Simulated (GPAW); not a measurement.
# Rb₂O: electron bands

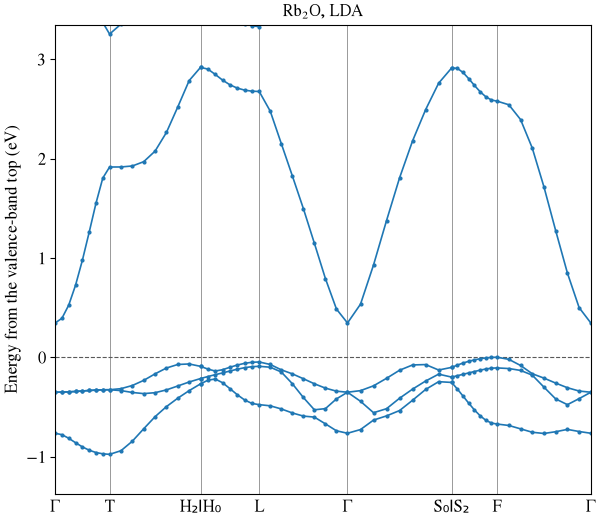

Rb₂O, trigonal, space group R3̄m (No. 166); a = 4.325 Å and c = 17.817 Å. The plot shows bands calculated in GPAW with the LDA functional (a plane-wave cutoff of 600 eV). Dots are the computed points. Zero is the top of the valence band.

On the lines shown, the highest filled state is at F, the lowest empty one at Γ. That makes an indirect gap of 0.34 eV. Vertical transitions start at 0.70 eV, at Γ. The uppermost set of filled bands, three in number, spans 1.0 eV on these lines. Gaps from LDA tend to fall short of measured ones, often by a third or more. This is not the usual form of Rb₂O, which has the space group Fm3̄m.

| point | highest filled (eV) | lowest empty (eV) | difference (eV) |
| --- | --- | --- | --- |
| Γ | −0.35 | 0.34 | 0.70 |
| T | −0.33 | 1.92 | 2.24 |
| H₂ | −0.09 | 2.92 | 3.01 |
| H₀ | −0.09 | 2.92 | 3.01 |
| L | −0.05 | 2.68 | 2.72 |
| S₀ | −0.10 | 2.91 | 3.01 |
| S₂ | −0.10 | 2.91 | 3.01 |
| F | 0.00 | 2.58 | 2.58 |

Measured cost of this study's runs, whether or not they are used above (GPAW, LDA, Rb2O, 3 atoms, cutoff 600 eV), all on 4 MPI ranks of Arm Neoverse V2, shared host:

| run | k-mesh | wall time |
| --- | --- | --- |
| SCF | 6×6×6 | 21 s |
| bands | – | 30 s |

Each time is that of one step. Some steps read the files of earlier runs, which need not all be listed here.
